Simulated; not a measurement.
# Ge vacancy in CsGeCl₃: how the atoms around it move

A Ge vacancy in CsGeCl₃, a crystal with space group R3m: charge state −2, in a supercell of 39 atoms. The atoms were relaxed with PBEsol.

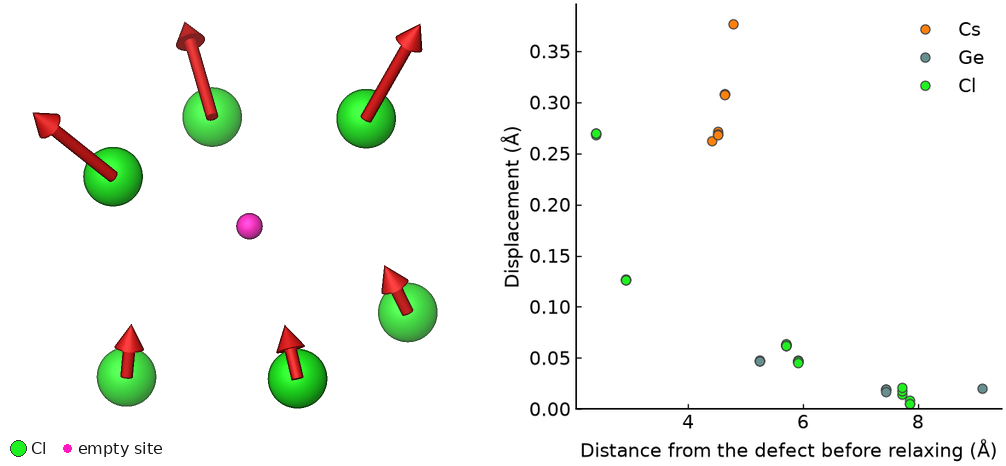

Left: the surroundings of the defect before relaxing, with arrows 6 times as long as the displacements. Right: how far each atom moves.

The nearest neighbours of the empty site are three Cl. Their distance from it grows from 2.39 to 2.65 Å on average. The largest displacement is 0.38 Å; beyond 5.3 Å, half the shortest distance between a defect and its periodic image, no atom moves by more than 0.07 Å.

Measured cost: 63 s on 4 threads of Arm Neoverse V2, shared host (relaxation of atoms, PBEsol, Cs8Ge7Cl24, 39 atoms, charge -2, k-mesh 1×1×1, cutoff 420 eV).
